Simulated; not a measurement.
# SiGePH+ (doublet): trial inputs and their diagnosis

2 inputs are run for SiGePH+ (doublet) as typed; the log has to tell whether the result can be used and what must change.

Method: the settings change from run to run; program: unnamed code, Gaussian basis.

25 further runs of the same task are left out: 13 that didn't finish, 12 set aside as unsound or not needed.

**1. What is computed**

The geometry is a PBE0/def2-TZVP stationary point (not a proven minimum) of the parent state, kept for this charge and spin. No spin-orbit coupling is included. The filled d shell of Ge may be among the frozen orbitals whatever the setting's name suggests; the logs give the count.

4 atoms, charge 1, spin multiplicity 2.

Atoms are counted from 1 here; the program's logs count them from 0.

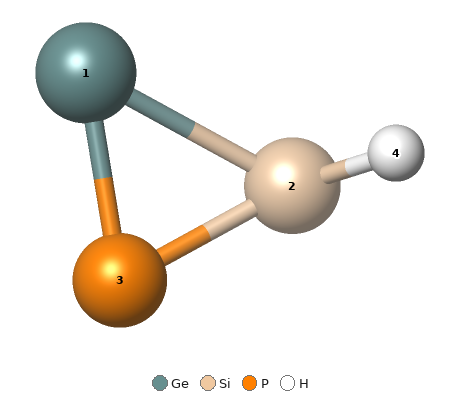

The geometry (germanium teal, silicon light orange, phosphorus orange, hydrogen white); atoms are numbered from 1 in the order of the file.

As a file:

```xyz
4
charge 1, multiplicity 2
Ge    0.0098    0.2024    0.9428
Si   -0.1048    0.7775   -1.5471
P     0.0355   -1.2300   -0.7443
H     1.1234    1.5444   -1.9646
```

**2. Attempt 1**

Input file in.yaml:

```yaml
crystal:
  periodic: [false, false, false]
  atoms:
    - {symbol: Ge, position_ang: [0.009806, 0.202438, 0.942821]}
    - {symbol: Si, position_ang: [-0.104787, 0.777489, -1.547135]}
    - {symbol: P, position_ang: [0.035461, -1.230007, -0.744318]}
    - {symbol: H, position_ang: [1.123418, 1.544418, -1.964550]}
basis:
  gaussian: {orbitals: cc-pVDZ}
total_charge: 1
correlation: {active_space: {window: {electrons: 3, orbitals: 3}}}
accuracy: high
magnetization: {spin_polarized: true, initial_magnetization: 1}
```

Launch:

```bash
dft run in.yaml --threads 1 --pin off --events-out ev --progress --plain --max-ram 2393MiB
```

Standard output:

```text
Error: invalid value for `correlation.active_space`: it starts from restricted Hartree–Fock orbitals; set hamiltonian.xc: hf without magnetization.spin_polarized
```

It took 0.03 s on 1 thread of Arm Neoverse V2, shared host.

What is wrong: The run was refused. An active space is asked on unrestricted orbitals. To mend it, drop spin_polarized: true.

**3. Attempt 2**

Input file in.yaml:

```yaml
crystal:
  periodic: [false, false, false]
  atoms:
    - {symbol: Ge, position_ang: [0.018530, 0.382547, 1.781649]}
    - {symbol: Si, position_ang: [-0.198016, 1.469221, -2.923621]}
    - {symbol: P, position_ang: [0.067011, -2.324344, -1.406538]}
    - {symbol: H, position_ang: [2.122923, 2.918487, -3.712410]}
basis:
  gaussian: {orbitals: cc-pVDZ}
total_charge: 1
magnetization: {spin_polarized: false, initial_magnetization: 1}
correlation: {method: mp2, electrons: outside_noble_gas}
```

Same command.

Standard output, cut to the lines that bear on the results:

```text
Functional definition: HF
  name "HF"
  cite "Fock, Z. Phys. 61, 126 (1930) doi:10.1007/BF01340294"
  parent pbe
[...]
754 factors; integrals over basis functions are off by at most 3.8e-4 eV
[...]
mean field -73604.01481363 eV, -2704.8976538077 hartree, gradient 1.4e-6 eV, S^2 0.750000; 26 other end points of the search recorded, 0 dependent functions left out
[...]
unrestricted determinant -73609.31592981 eV, -2705.0924662340 hartree, S^2 3.6269
24 core orbitals not correlated: weight in the atoms' cores, before any rotation towards them, 1.000 or more for the frozen orbitals, at most 0.000 for the correlated occupied ones
reference -73604.01481363 eV, -2704.8976538077 hartree; 7, 6 occupied and 37, 38 virtual orbitals, 754 factors
second order -5.84097963 eV of doubles, -0.07109016 eV of singles
Total energy: -73609.92688342 eV, -2705.1149183651 hartree
```

Run time: 28 s. Hardware: 1 thread of Arm Neoverse V2, shared host.

What is wrong: The run converged, which proves nothing about the input. The coordinates are scaled by the bohr-ångström factor. The shortest distance is 2.85 Å, against 1.51 Å in the geometry of step 1. Its energy belongs to another geometry. To mend it, restore the coordinates in ångström.

**4. How the runs ended**

```
attempt                level      ended                                                   cause    time
      1  CASSCF(3,3)/cc-pVDZ    refused       an active space is asked on unrestricted orbitals  0.03 s
      2  MP2 on ROHF/cc-pVDZ  converged  the coordinates are scaled by the bohr-ångström factor    28 s
```

1 refused, 1 converged. The input that converges on a wrong geometry or spin is the dangerous one: no error points at it, so geometry and ⟨S²⟩ have to be checked.
